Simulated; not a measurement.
# ErSbPb4: a trial structure relaxed, part 2 of 3

Where does this trial cell of ErSbPb4 go when cell and atoms are let free?

DFT PBE, scalar-relativistic, plane waves, PAW; 4f electrons in the core of a trivalent norm-conserving potential. The steps go on from the part before.

### Step 3. Rough relaxation on the coarse mesh

Changes to input.yaml since step 2:

```diff
@@ -28 +28,6 @@
   eigenvalues: true
+relax:
+  adjacent_minimum: "off"
+  f_tol: 0.04
+  max_steps: 70
+  cell: { stress_tol: 0.4 }
```

Started as:

```console
$ dft run input.yaml --threads 1 --pin off --max-ram 2560MiB --backend cpu --events-out ev --progress --plain --runs-dir out
```

Output:

```text
Warning: RAYON_NUM_THREADS=1 ignored (pool sized by the plan → 1); use --threads N
Er: read from a norm-conserving record beside PAW files; such a site has no one-centre terms, and under a hybrid no exact exchange with its core (scaled_semilocal), whatever hamiltonian.pseudopotentials.frozen_core_exchange says
Engine: dft, x86_64-unknown-linux-gnu
Pseudopotentials: kind: paw
Pseudopotential: Er, nc, valence charge 11, recommended cutoff 761.918815 eV (normal), <dir>
Pseudopotential: Sb, paw, valence charge 15, recommended cutoff 420 eV (normal), Sb.paw
Pseudopotential: Pb, paw, valence charge 14, recommended cutoff 420 eV (normal), Pb.paw
Functional definition: PBE
  parameter kappa = 0.804
  parameter beta = 0.06672455060314922
  exchange = pbe_x(kappa = kappa, mu = beta*pi^2/3)
  correlation = pbe_c(beta = beta)
Crystal: 6 atoms, lattice volume = 150.037 Å³
Basis set: ecut = 770 eV, 7291 PW (Γ), exchange–correlation on 80×80×180 points (8 copies of the dense FFT grid, shifted against one another)
Bands: 50, of which v1, the nominal top of the filled ones, is band 41 counted from 1 (40 counted from 0)
Symmetry: 24 space group operations
Space group: P6/mmm (ITA 191), of the structure as read, at distance tolerance 5.3e-5 Å
k-points: 14 of 72
Non-local potential: Er, projectors of the file, l = 0: 2, l = 1: 2, l = 2: 2, l = 3: 1
Non-local potential: Sb, projectors of the file, l = 0: 2, l = 1: 2, l = 2: 2, l = 3: 2
Non-local potential: Pb, projectors of the file, l = 0: 2, l = 1: 2, l = 2: 2, l = 3: 2
PAW form: soft (Blöchl's): semilocal exchange-correlation on the pseudo side does not see the compensation charge
PAW one-centre angular grid: Sb, 590 points (default); XC on 64 Gauss nodes
PAW one-centre angular grid: Pb, 590 points (default); XC on 64 Gauss nodes
Initial density: superposition of atomic densities (chi_scale 0.1, normalization cell, long waves kept (reshape's long-wave potential 0.32 eV rms))
Initial wavefunctions: pseudopotential atomic-orbital guess
Functional: x = pbe(κ = 0.804, μ = 0.2195149727645171), c = pbe(β = 0.06672455060314922)
SCF iter   1: F=—  HF=-55334.460798 eV  |F-HF|=—  |Δ(HF+E_count)|=         —  Δρ=7.98e-2  dr2=9.46e1  ethr=3.10e-3  ⟨swp⟩=10.5  Hψ=3845  notcnv=0
preconditioner: auto → Kerker (q_TF=auto, 2.467 Å⁻¹)  [metal: Δε(μ)=0.021 eV  Ē_g=14.270 eV  σ=0.100 eV  W_gap=0.12  n_scr=36 (ndim 8)  ℏωp=24.3 eV  f_vac=0.000  D(μ)=6.21/eV (n_scr^D=50)]
SCF iter   2: F=—  HF=-55328.596976 eV  |F-HF|=—  |Δ(HF+E_count)|=    5.86e0  Δρ=2.42e-2  dr2=7.94e0  ethr=3.10e-3  ⟨swp⟩=5.0  Hψ=1608  notcnv=0  defer=32
SCF iter   3: F=—  HF=-55327.939281 eV  |F-HF|=—  |Δ(HF+E_count)|=   6.58e-1  Δρ=1.23e-2  dr2=1.89e0  ethr=3.10e-3  ⟨swp⟩=3.4  Hψ=1006  notcnv=0  defer=25
SCF iter   4: F=—  HF=-55327.726000 eV  |F-HF|=—  |Δ(HF+E_count)|=   2.13e-1  Δρ=3.27e-3  dr2=3.45e-2  ethr=2.31e-3  ⟨swp⟩=3.4  Hψ=939  notcnv=0  defer=25
SCF iter   5: F=—  HF=-55327.719189 eV  |F-HF|=—  |Δ(HF+E_count)|=   6.81e-3  Δρ=1.59e-3  dr2=8.04e-3  ethr=4.21e-5  ⟨swp⟩=3.2  Hψ=1282  notcnv=0  defer=24
SCF iter   6: F=—  HF=-55327.718416 eV  |F-HF|=—  |Δ(HF+E_count)|=   7.72e-4  Δρ=4.06e-4  dr2=4.27e-4  ethr=9.81e-6  ⟨swp⟩=2.0  Hψ=1194  notcnv=0  defer=24
SCF iter   7: F=—  HF=-55327.718418 eV  |F-HF|=—  |Δ(HF+E_count)|=   2.07e-6  Δρ=1.48e-4  dr2=9.37e-5  ethr=5.20e-7  ⟨swp⟩=2.1  Hψ=1274  notcnv=0  defer=24
SCF iter   8: F=—  HF=-55327.718454 eV  |F-HF|=—  |Δ(HF+E_count)|=   3.59e-5  Δρ=6.42e-5  dr2=1.76e-5  ethr=1.14e-7  ⟨swp⟩=2.0  Hψ=832  notcnv=0  defer=24
SCF iter   9: F=—  HF=-55327.718452 eV  |F-HF|=—  |Δ(HF+E_count)|=   1.76e-6  Δρ=2.01e-5  dr2=2.18e-6  ethr=2.15e-8  ⟨swp⟩=2.9  Hψ=1418  notcnv=0  defer=24
SCF iter  10: F=-55327.718452 eV  HF=-55327.718452 eV  |F-HF|=2.60e-8  |Δ(HF+E_count)|=   2.47e-7  Δρ=5.79e-6  dr2=7.29e-8  ethr=1.22e-10  ⟨swp⟩=17.4  Hψ=4505  notcnv=0
SCF 1 converged in 10 iterations: F = -55327.718452 eV  dr2 = 7.29e-8
relax step   1: F+E_penalty+E_count = -55327.71845214 eV  Δ(F+E_penalty+E_count) = +0.000e0 eV  max|allowed force component| = 2.163e-1 eV/Å  Δτ_max = 0.0000 Å  P = +38.093 GPa  Ω = 150.037 Å³  (10 SCF iters, dr2 threshold 1.00e-7 eV, accepted)
Crystal: 6 atoms, lattice volume = 166.372 Å³
Basis set: ecut = 770 eV, 8089 PW (Γ), exchange–correlation on 80×80×180 points (8 copies of the dense FFT grid, shifted against one another)
Initial density: handed on by an earlier stage of this run
Initial wavefunctions: those handed on with the density
iter 1 solved again at ethr=2.56e-3 eV; its pass at ethr=3.10e-3 eV (dr2=2.10e0 eV) is discarded
SCF iter   1: F=—  HF=-55331.889575 eV  |F-HF|=—  |Δ(HF+E_count)|=         —  Δρ=1.10e-2  dr2=2.11e0  ethr=2.56e-3  ⟨swp⟩=1.2  Hψ=4583  notcnv=0
preconditioner: auto → Kerker (q_TF=auto, 2.425 Å⁻¹)  [metal: Δε(μ)=0.036 eV  Ē_g=15.420 eV  σ=0.100 eV  W_gap=0.20  n_scr=36 (ndim 8)  ℏωp=23.0 eV  f_vac=0.000  D(μ)=6.85/eV (n_scr^D=50)]
SCF iter   2: F=—  HF=-55331.749043 eV  |F-HF|=—  |Δ(HF+E_count)|=   1.41e-1  Δρ=6.12e-3  dr2=5.96e-1  ethr=2.56e-3  ⟨swp⟩=2.5  Hψ=750  notcnv=0
SCF iter   3: F=—  HF=-55331.690170 eV  |F-HF|=—  |Δ(HF+E_count)|=   5.89e-2  Δρ=1.73e-3  dr2=1.12e-2  ethr=7.27e-4  ⟨swp⟩=3.6  Hψ=989  notcnv=0
SCF iter   4: F=—  HF=-55331.688979 eV  |F-HF|=—  |Δ(HF+E_count)|=   1.19e-3  Δρ=6.36e-4  dr2=7.79e-3  ethr=1.37e-5  ⟨swp⟩=2.4  Hψ=1023  notcnv=0  defer=1
SCF iter   5: F=—  HF=-55331.688486 eV  |F-HF|=—  |Δ(HF+E_count)|=   4.93e-4  Δρ=2.79e-4  dr2=3.02e-4  ethr=9.50e-6  ⟨swp⟩=1.6  Hψ=707  notcnv=0  defer=1
SCF iter   6: F=—  HF=-55331.688503 eV  |F-HF|=—  |Δ(HF+E_count)|=   1.66e-5  Δρ=6.54e-5  dr2=1.58e-5  ethr=3.68e-7  ⟨swp⟩=2.2  Hψ=1234  notcnv=0  defer=1
SCF iter   7: F=—  HF=-55331.688506 eV  |F-HF|=—  |Δ(HF+E_count)|=   3.09e-6  Δρ=2.66e-5  dr2=2.66e-6  ethr=1.92e-8  ⟨swp⟩=2.0  Hψ=961  notcnv=0  defer=1
SCF iter   8: F=-55331.688506 eV  HF=-55331.688506 eV  |F-HF|=7.77e-8  |Δ(HF+E_count)|=   6.89e-7  Δρ=8.02e-6  dr2=2.28e-7  ethr=7.32e-10  ⟨swp⟩=11.2  Hψ=3536  notcnv=0
SCF 2 converged in 8 iterations: F = -55331.688506 eV  dr2 = 2.28e-7
relax step   2: F+E_penalty+E_count = -55331.68850641 eV  Δ(F+E_penalty+E_count) = -3.970e0 eV  max|allowed force component| = 2.257e-1 eV/Å  Δτ_max = 0.0067 Å  P = +21.377 GPa  Ω = 166.372 Å³  energy of the carried Pulay correction = -2.272e-4 eV  (8 SCF iters, dr2 threshold 6.00e-7 eV, accepted)
Crystal: 6 atoms, lattice volume = 179.776 Å³
Basis set: ecut = 770 eV, 8695 PW (Γ), exchange–correlation on 80×80×180 points (8 copies of the dense FFT grid, shifted against one another)
iter 1 solved again at ethr=5.44e-4 eV; its pass at ethr=3.10e-3 eV (dr2=4.46e-1 eV) is discarded
SCF iter   1: F=—  HF=-55334.220842 eV  |F-HF|=—  |Δ(HF+E_count)|=         —  Δρ=6.08e-3  dr2=4.45e-1  ethr=5.44e-4  ⟨swp⟩=1.2  Hψ=4368  notcnv=0
preconditioner: auto → Kerker (q_TF=auto, 2.394 Å⁻¹)  [metal: Δε(μ)=0.048 eV  Ē_g=14.845 eV  σ=0.100 eV  W_gap=0.27  n_scr=36 (ndim 8)  ℏωp=22.2 eV  f_vac=0.000  D(μ)=8.33/eV (n_scr^D=68)]
SCF iter   2: F=—  HF=-55334.178258 eV  |F-HF|=—  |Δ(HF+E_count)|=   4.26e-2  Δρ=3.55e-3  dr2=1.33e-1  ethr=5.43e-4  ⟨swp⟩=1.8  Hψ=718  notcnv=0
SCF iter   3: F=—  HF=-55334.160034 eV  |F-HF|=—  |Δ(HF+E_count)|=   1.82e-2  Δρ=7.17e-4  dr2=4.49e-3  ethr=1.63e-4  ⟨swp⟩=2.7  Hψ=940  notcnv=0
SCF iter   4: F=—  HF=-55334.159565 eV  |F-HF|=—  |Δ(HF+E_count)|=   4.69e-4  Δρ=2.85e-4  dr2=5.34e-4  ethr=5.48e-6  ⟨swp⟩=2.0  Hψ=892  notcnv=0
SCF iter   5: F=—  HF=-55334.159522 eV  |F-HF|=—  |Δ(HF+E_count)|=   4.27e-5  Δρ=1.25e-4  dr2=2.04e-4  ethr=6.51e-7  ⟨swp⟩=2.0  Hψ=1269  notcnv=0
SCF iter   6: F=—  HF=-55334.159506 eV  |F-HF|=—  |Δ(HF+E_count)|=   1.62e-5  Δρ=4.56e-5  dr2=5.43e-6  ethr=2.49e-7  ⟨swp⟩=1.7  Hψ=725  notcnv=0
SCF iter   7: F=—  HF=-55334.159507 eV  |F-HF|=—  |Δ(HF+E_count)|=   8.87e-7  Δρ=1.26e-5  dr2=7.32e-7  ethr=7.32e-10  ⟨swp⟩=9.8  Hψ=3465  notcnv=0
SCF iter   8: F=-55334.159507 eV  HF=-55334.159507 eV  |F-HF|=2.63e-8  |Δ(HF+E_count)|=   2.29e-7  Δρ=4.10e-6  dr2=1.06e-7  ethr=7.32e-10  ⟨swp⟩=4.4  Hψ=2114  notcnv=0
SCF 3 converged in 8 iterations: F = -55334.159507 eV  dr2 = 1.06e-7
relax step   3: F+E_penalty+E_count = -55334.15950733 eV  Δ(F+E_penalty+E_count) = -2.471e0 eV  max|allowed force component| = 2.085e-1 eV/Å  Δτ_max = 0.0155 Å  P = +11.492 GPa  Ω = 179.776 Å³  energy of the carried Pulay correction = -3.970e-4 eV  (8 SCF iters, dr2 threshold 6.00e-7 eV, accepted)
[... from here on, the SCF cycles and remarks between the steps are left out ...]
relax step   4: F+E_penalty+E_count = -55335.70293106 eV  Δ(F+E_penalty+E_count) = -1.543e0 eV  max|allowed force component| = 1.400e-1 eV/Å  Δτ_max = 0.0231 Å  P = +5.486 GPa  Ω = 190.377 Å³  energy of the carried Pulay correction = -5.218e-4 eV  (7 SCF iters, dr2 threshold 6.00e-7 eV, accepted)
relax step   5: F+E_penalty+E_count = -55336.76332243 eV  Δ(F+E_penalty+E_count) = -1.060e0 eV  max|allowed force component| = 2.671e-2 eV/Å  Δτ_max = 0.0182 Å  P = +2.047 GPa  Ω = 195.743 Å³  energy of the carried Pulay correction = -5.822e-4 eV  (7 SCF iters, dr2 threshold 6.00e-7 eV, accepted)
relax step   6: F+E_penalty+E_count = -55337.45876732 eV  Δ(F+E_penalty+E_count) = -6.954e-1 eV  max|allowed force component| = 1.541e-2 eV/Å  Δτ_max = 0.0097 Å  P = +0.411 GPa  Ω = 194.492 Å³  energy of the carried Pulay correction = -5.683e-4 eV  (6 SCF iters, dr2 threshold 6.00e-7 eV, accepted)
relax step   7: F+E_penalty+E_count = -55337.90077097 eV  Δ(F+E_penalty+E_count) = -4.420e-1 eV  max|allowed force component| = 5.518e-2 eV/Å  Δτ_max = 0.0045 Å  P = +0.076 GPa  Ω = 189.566 Å³  energy of the carried Pulay correction = -5.126e-4 eV  (6 SCF iters, dr2 threshold 6.00e-7 eV, accepted)
relax step   8: F+E_penalty+E_count = -55338.17127894 eV  Δ(F+E_penalty+E_count) = -2.705e-1 eV  max|allowed force component| = 1.291e-1 eV/Å  Δτ_max = 0.0169 Å  P = +0.550 GPa  Ω = 183.182 Å³  energy of the carried Pulay correction = -4.379e-4 eV  (6 SCF iters, dr2 threshold 6.00e-7 eV, accepted)
relax step   9: F+E_penalty+E_count = -55338.39062585 eV  Δ(F+E_penalty+E_count) = -2.193e-1 eV  max|allowed force component| = 2.438e-1 eV/Å  Δτ_max = 0.0557 Å  P = +0.876 GPa  Ω = 176.743 Å³  energy of the carried Pulay correction = -3.598e-4 eV  (7 SCF iters, dr2 threshold 6.00e-7 eV, accepted)
relax step  10: F+E_penalty+E_count = -55338.36914192 eV  Δ(F+E_penalty+E_count) = +2.148e-2 eV  max|allowed force component| = 4.466e-1 eV/Å  Δτ_max = 0.1353 Å  P = +2.593 GPa  Ω = 170.334 Å³  energy of the carried Pulay correction = -2.789e-4 eV  (6 SCF iters, dr2 threshold 6.00e-7 eV, rejected (line search))
relax step  11: F+E_penalty+E_count = -55338.46789745 eV  Δ(F+E_penalty+E_count) = -7.727e-2 eV  max|allowed force component| = 7.240e-2 eV/Å  Δτ_max = 0.0619 Å  P = +0.112 GPa  Ω = 178.381 Å³  energy of the carried Pulay correction = -3.799e-4 eV  (9 SCF iters, accepted)
relax step  12: F+E_penalty+E_count = -55338.48468930 eV  Δ(F+E_penalty+E_count) = -1.679e-2 eV  max|allowed force component| = 2.676e-2 eV/Å  Δτ_max = 0.0107 Å  P = -0.179 GPa  Ω = 178.833 Å³  energy of the carried Pulay correction = -3.855e-4 eV  (6 SCF iters, dr2 threshold 6.00e-7 eV, accepted)
relax step  13: F+E_penalty+E_count = -55338.62268365 eV  Δ(F+E_penalty+E_count) = -1.380e-1 eV  max|allowed force component| = 2.638e-2 eV/Å  Δτ_max = 0.0000 Å  P = +0.460 GPa  Ω = 178.833 Å³  stress off target by 6.53e-1 GPa  SCF on the basis re-selected at this cell (its energy is not comparable with the rows above)  (5 SCF iters)
relax step  14: F+E_penalty+E_count = -55338.62731424 eV  Δ(F+E_penalty+E_count) = -4.631e-3 eV  max|allowed force component| = 2.549e-2 eV/Å  Δτ_max = 0.0074 Å  P = -0.082 GPa  Ω = 181.007 Å³  energy of the carried Pulay correction = -2.700e-5 eV  (5 SCF iters, dr2 threshold 6.00e-7 eV, accepted)
iter 1 solved again at ethr=6.63e-8 eV; its pass at ethr=3.10e-3 eV (dr2=5.44e-5 eV) is discarded
SCF iter   1: F=—  HF=-55338.627403 eV  |F-HF|=—  |Δ(HF+E_count)|=         —  Δρ=8.18e-6  dr2=1.99e-7  ethr=6.63e-8  ⟨swp⟩=4.3  Hψ=5245  notcnv=0
preconditioner: auto → Kerker (q_TF=auto, 2.391 Å⁻¹)  [metal: Δε(μ)=0.088 eV  Ē_g=14.271 eV  σ=0.100 eV  W_gap=0.43  n_scr=40 (ndim 8)  ℏωp=22.1 eV  f_vac=0.000  D(μ)=4.05/eV (n_scr^D=22)]
SCF iter   2: F=—  HF=-55338.627342 eV  |F-HF|=—  |Δ(HF+E_count)|=   6.15e-5  Δρ=4.82e-6  dr2=9.89e-8  ethr=2.43e-10  ⟨swp⟩=3.0  Hψ=1440  notcnv=0
SCF iter   3: F=—  HF=-55338.627342 eV  |F-HF|=—  |Δ(HF+E_count)|=   3.57e-9  Δρ=1.67e-6  dr2=2.02e-8  ethr=1.21e-10  ⟨swp⟩=2.0  Hψ=790  notcnv=0
SCF iter   4: F=-55338.627342 eV  HF=-55338.627342 eV  |F-HF|=8.73e-11  |Δ(HF+E_count)|=   3.43e-9  Δρ=3.70e-7  dr2=2.00e-10  ethr=4.68e-12  ⟨swp⟩=6.6  Hψ=3539  notcnv=0
SCF 15 converged in 4 iterations: F = -55338.627342 eV  dr2 = 2.00e-10
relax step  15: F+E_penalty+E_count = -55338.62734186 eV  Δ(F+E_penalty+E_count) = -2.762e-5 eV  max|allowed force component| = 2.545e-2 eV/Å  Δτ_max = 0.0000 Å  P = -0.082 GPa  Ω = 181.007 Å³  stress off target by 1.56e-1 GPa  SCF on the basis re-selected at this cell (its energy is not comparable with the rows above)  (4 SCF iters)
basis re-selected at this cell: Δ(F+E_penalty+E_count) = -2.762e-5 eV, ΔP = -0.000 GPa vs the last step (what re-selecting the basis moved, of the pressure what is left beyond the Pulay correction that the steps carried, after the strain that the cell walked since its last selection, with what the two solves' SCF thresholds leave and, on support functions, any second-order correction that the steps lacked; it is no measure of the basis error at this ecutwfc). This SCF's stress stands 1.56e-1 GPa from its target on what of the cell is left free (relax.cell.stress_tol is 4.00e-1 GPa) and its largest allowed force component is 2.54e-2 eV/Å (relax.f_tol is 4.00e-2 eV/Å): within both
SCF converged after 4 iterations
Free energy (F): -55338.627342 eV
Harris-Foulkes:  -55338.627342 eV  (|F-HF|=8.73e-11)
Internal energy: -55338.607093 eV  (E = F + TS)
E sigma→0 (E₀):  -55338.617217 eV
Entropy (-TS):   -0.020249 eV (-3.375 meV/atom)
Fermi energy:    10.823150 eV
--- Per-component energies (eV) ---
  E_band       = -450.660212
  E_kinetic    = 1664.983825
  E_local      = -6264.956814  (includes V_loc(G=0)·N_el)
  E_nonlocal   = 1754.175855
  E_hartree    = 2532.729414
  E_xc         = -1333.369702
  E_vxc        = -831.886392  (∫ρ·V_xc dr)
  E_paw        = -46200.590273  (= ΣΔE_a)
  E_vpaw       = -1838.435192  (= ΣTr[D̂ρ^β])
  E_aug_tail   = -0.000003  (compensation charges beyond the density's cutoff)
  E_ewald      = -7491.579396
  E_smearing   = -0.020249  (= −TS)
  E_closure    = 0.000000  (closes the sum)
  Σ components = -55338.627342   (vs F -55338.627342, Δ=0.00e0)
--- Forces (eV/Å), atoms counted from 1 ---
  atom   1  Er     0.00000000    -0.00000000     0.00000000
  atom   2  Sb     0.00000000     0.00000000     0.00000000
  atom   3  Pb    -0.00000000     0.00000000    -0.02544677
  atom   4  Pb     0.00000000    -0.00000000     0.02544677
  atom   5  Pb     0.00000000    -0.00000000    -0.02544677
  atom   6  Pb    -0.00000000     0.00000000     0.02544677
  max |Σ_I F_I| component: 6.48e-17 eV/Å
--- Stress (GPa, compression-positive) ---
       -0.045207       0.000000       0.000000
        0.000000      -0.045207       0.000000
        0.000000       0.000000      -0.156215
  P = ⅓ Tr σ = -0.0822 GPa (-0.822 kbar)
--- Band table (eV; the first three rows and the last of 14) ---
  k-point 0: bands = ["-41.2753", "-18.1735", "-18.1735", "-18.0708", "-18.0708", "-18.0492", "-15.0493", "-15.0493", "-14.9513", "-6.4143", "-6.2483", "-6.2239", "-6.2239", "-6.1515", "-6.1515", "-6.1320", "-6.1320", "-6.0878", "-6.0878", "-6.0439", "-6.0439", "-6.0255", "-6.0177", "-6.0177", "-5.9995", "-5.9995", "-5.9436", "-5.9436", "-5.7812", "-0.6829", "2.0686", "2.6364", "3.5641", "5.7699", "6.9994", "8.0685", "8.0685", "8.6482", "8.6482", "9.8821", "10.2891", "10.5915", "10.5915", "10.9749", "10.9749", "12.7367", "12.9940", "12.9940", "13.4717", "13.4717"]
  k-point 1: bands = ["-41.2753", "-18.1735", "-18.1735", "-18.0709", "-18.0709", "-18.0519", "-15.0491", "-15.0491", "-14.9475", "-6.2491", "-6.1869", "-6.1591", "-6.1591", "-6.1412", "-6.1412", "-6.1326", "-6.1326", "-6.1208", "-6.1208", "-6.0539", "-6.0312", "-6.0312", "-6.0171", "-6.0171", "-6.0119", "-6.0119", "-5.9898", "-5.9898", "-5.9793", "-0.1312", "0.6248", "3.2710", "4.2542", "4.4169", "8.3026", "8.5169", "8.5169", "8.7485", "8.7485", "9.2310", "9.2310", "9.9540", "10.4017", "11.5840", "11.5840", "12.8183", "12.8183", "13.8635", "14.1524", "14.1524"]
  k-point 2: bands = ["-41.2753", "-18.1735", "-18.1735", "-18.0708", "-18.0708", "-18.0492", "-15.0498", "-15.0494", "-14.9512", "-6.4083", "-6.2718", "-6.2272", "-6.2176", "-6.1815", "-6.1607", "-6.1544", "-6.1529", "-6.0960", "-6.0845", "-6.0533", "-6.0462", "-6.0392", "-6.0000", "-5.9846", "-5.9690", "-5.9520", "-5.9405", "-5.9388", "-5.7857", "-0.5047", "2.2037", "2.5347", "3.1552", "5.3597", "6.7949", "7.5059", "8.2781", "9.3074", "9.4113", "9.5787", "9.8199", "10.1583", "10.7258", "11.9032", "12.0091", "12.3699", "12.8833", "13.0293", "13.4032", "13.6102"]
  k-point 13: bands = ["-41.2753", "-18.1734", "-18.1734", "-18.0709", "-18.0709", "-18.0518", "-15.0505", "-15.0505", "-14.9470", "-6.2757", "-6.2706", "-6.2194", "-6.2194", "-6.1815", "-6.1815", "-6.1689", "-6.1387", "-6.0920", "-6.0920", "-6.0627", "-6.0627", "-6.0129", "-6.0060", "-6.0060", "-5.9896", "-5.9721", "-5.9721", "-5.8661", "-5.8630", "1.7293", "1.8665", "1.8665", "2.1464", "2.1464", "6.2310", "9.3229", "9.3229", "9.3536", "9.9218", "10.8573", "10.8573", "10.9074", "10.9074", "11.6427", "11.6427", "13.5861", "13.9417", "13.9417", "14.3048", "14.3048"]
--- Relaxed structure (13 steps of the walk, 12 accepted, 2 SCFs on fresh bases) ---
  F+E_penalty+E_count = -55338.62734186 eV   max|allowed force component| = 2.545e-2 eV/Å   (the final SCF, on the basis selected at the relaxed cell)
  cell:  # Å, volume = 181.0073 Å³
    - [5.631477949170978, 3.804416979443168e-9, 9.882403105627136e-19]
    - [-2.815738977880211, 4.87700296293175, -4.941201558595386e-19]
    - [2.1943135675151108e-18, -1.948716627101048e-32, 6.590535179183388]
  atoms:
    - { symbol: Er, position: [3.6609143364208576e-34, 1.0494528782811895e-34, 1.5235939717292895e-20] }
    - { symbol: Sb, position: [1.2037062152420224e-34, 1.0304786999456037e-34, 0.5000000000000001] }
    - { symbol: Pb, position: [0.6666666666666666, 0.33333333333333337, 0.25497942869314566] }
    - { symbol: Pb, position: [0.3333333333333333, 0.6666666666666666, 0.7450205713068544] }
    - { symbol: Pb, position: [0.3333333333333333, 0.6666666666666666, 0.25497942869314566] }
    - { symbol: Pb, position: [0.6666666666666666, 0.33333333333333337, 0.7450205713068544] }
```

Wall time 8.3 min (1 thread of Intel Xeon at 2.50GHz (Skylake/Cascade Lake), shared host); peak memory 0.73 GiB.

Step by step:

| step | E - E(step 1) (eV/cell) | largest force component (eV/Å) | pressure (GPa) | volume (Å³) |
| --- | --- | --- | --- | --- |
| 1 | 0.0000 | 0.2163 | 38.09 | 150.04 |
| 2 | -3.9701 | 0.2257 | 21.38 | 166.37 |
| 3 | -6.4411 | 0.2085 | 11.49 | 179.78 |
| 4 | -7.9845 | 0.1400 | 5.49 | 190.38 |
| 5 | -9.0449 | 0.0267 | 2.05 | 195.74 |
| 6 | -9.7403 | 0.0154 | 0.41 | 194.49 |
| 7 | -10.1823 | 0.0552 | 0.08 | 189.57 |
| 8 | -10.4528 | 0.1291 | 0.55 | 183.18 |
| 9 | -10.6722 | 0.2438 | 0.88 | 176.74 |
| 10 | -10.6507 | 0.4466 | 2.59 | 170.33 |
| 11 | -10.7494 | 0.0724 | 0.11 | 178.38 |
| 12 | -10.7662 | 0.0268 | -0.18 | 178.83 |
| 13 | -10.9042 | 0.0264 | 0.46 | 178.83 |
| 14 | -10.9089 | 0.0255 | -0.08 | 181.01 |
| 15 | -10.9089 | 0.0254 | -0.08 | 181.01 |

Step 1 is the start. Steps 13, 15 each repeat the geometry before them on a plane-wave basis chosen anew, so the energy can jump there without any move. Step 10 was tried and not accepted.

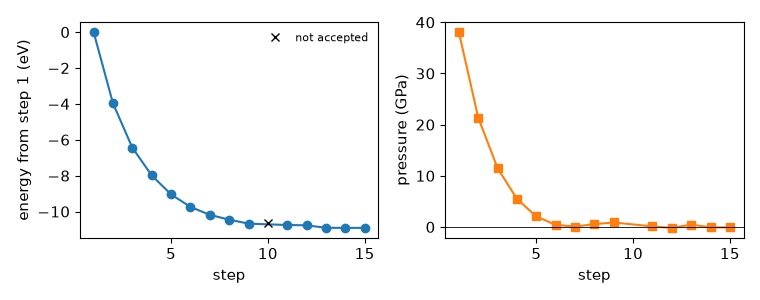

Energy and pressure along the relaxation.

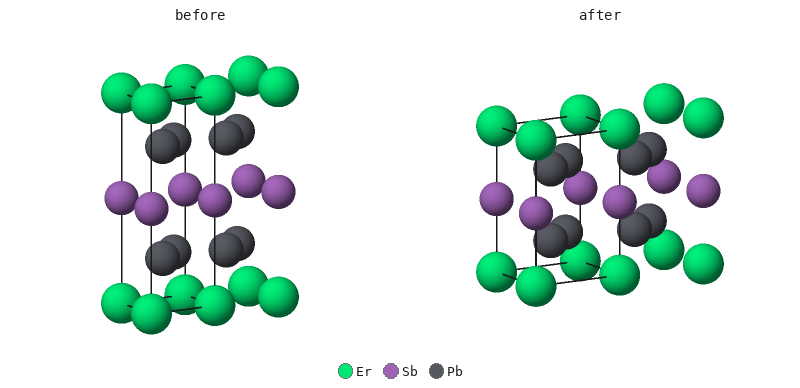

The structure before (left) and after (right) the relaxation, drawn at the same scale.

|  | before | after | change |
| --- | --- | --- | --- |
| a (Å) | 4.273 | 5.631 | +31.8 % |
| b (Å) | 4.273 | 5.631 | +31.8 % |
| c (Å) | 9.488 | 6.591 | -30.5 % |
| volume (Å³/atom) | 25.01 | 30.17 | +20.6 % |
| shortest distance (Å) | 2.467 | 3.230 | +30.9 % |
| space group (0.01 Å) | P6/mmm | P6/mmm | same |

The run keeps the 24 symmetry operations of the start, so it could not have lowered the symmetry.

(Part 2 of 3 ends here.)
